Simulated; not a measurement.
Single-point calculation, with input and output: C2H2

C2H2, computed with RKS B3LYP-D4/def2-TZVPPD.

The geometry is one partner of a complex, in the basis of both. The input adds 8 ghost centres (basis functions without nuclei or electrons, not drawn) at the places of a partner molecule, so the energy is that in the basis of the pair. The geometry comes from this level: PBE0-D4/def2-TZVP.

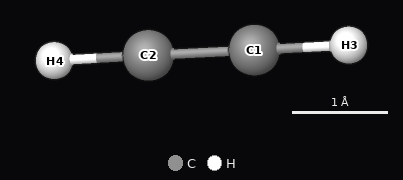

Figure 1. The structure (ball-and-stick view, seen at a tilt; atoms are numbered from 1 in the order of the input).

## Input
```yaml
crystal:
  periodic: [false, false, false]
  atoms:
    - {symbol: C, position_ang: [0.839451, 0.585929, -2.237990]}
    - {symbol: C, position_ang: [-0.224615, 0.506377, -2.781220]}
    - {symbol: H, position_ang: [1.784368, 0.654956, -1.751168]}
    - {symbol: H, position_ang: [-1.170085, 0.440126, -3.266817]}
basis:
  gaussian:
    orbitals: "def2-TZVPPD.json"
    ghost_atoms:
      - {symbol: C, position_ang: [-0.800054, -0.963686, 0.962420]}
      - {symbol: Si, position_ang: [0.417113, 0.342007, 1.514393]}
      - {symbol: H, position_ang: [-0.877607, -0.969817, -0.126616]}
      - {symbol: H, position_ang: [-1.791247, -0.769442, 1.378336]}
      - {symbol: H, position_ang: [-0.481827, -1.955501, 1.291122]}
      - {symbol: H, position_ang: [1.766545, 0.084149, 0.937378]}
      - {symbol: H, position_ang: [0.553894, 0.346992, 2.997034]}
      - {symbol: H, position_ang: [-0.015838, 1.698012, 1.083125]}
hamiltonian: {xc: {name: B3LYP}, dispersion: d4}
```

Launched with:
```bash
dft run in.yaml --threads 4 --pin off --events-out ev --progress --plain --max-ram 9574MiB
```

## Output
```
Functional definition: B3LYP
  name "B3LYP"
  cite "Stephens, Devlin, Chabalowski & Frisch, J. Phys. Chem. 98, 11623 (1994) doi:10.1021/j100096a001"
  cite "Becke, Phys. Rev. A 38, 3098 (1988) doi:10.1103/PhysRevA.38.3098"
  cite "Lee, Yang & Parr, Phys. Rev. B 37, 785 (1988) doi:10.1103/PhysRevB.37.785"
  cite "Vosko, Wilk & Nusair, Can. J. Phys. 58, 1200 (1980) doi:10.1139/p80-159"
  parameter a0 = 0.2
  parameter ax = 0.72
  parameter ac = 0.81
  exchange = (1 - a0 - ax)*slater_x + ax*b88_x + a0*exact_x
  correlation = (1 - ac)*vwn_rpa_c + ac*lyp_c
1236 factors; their error is unknown
mean field evaluation 1: about -2100.4809 eV, gradient 4.5e1 eV
mean field evaluation 2: about -2099.1095 eV, gradient 4.8e1 eV
mean field evaluation 4: about -2105.2359 eV, gradient 1.8e-1 eV
mean field evaluation 8: about -2105.2308 eV, gradient 3.9e-1 eV
mean field -2105.23097372 eV, -77.3658113075 hartree, gradient 1.5e-5 eV, S^2 0.000000; 0 other end points of the search recorded, 0 dependent functions left out
reference -2105.23118582 eV, -77.3658191021 hartree; 7, 7 occupied and 288, 288 virtual orbitals, 1236 factors
Total energy: -2105.27914625 eV, -77.3675816151 hartree
```

## Results in brief

```tsv
quantity	value
outcome	converged
total energy	−2105.2791 eV
mean-field energy	−2105.2312 eV
dispersion energy	−0.0480 eV
SCF solution under orbital rotations	stable
hardware	4 threads of Intel Xeon @ 2.50GHz, 31 GiB of memory available, shared host
wall time	3.2 s (CPU time 11 s)
peak memory	0.69 GiB
```
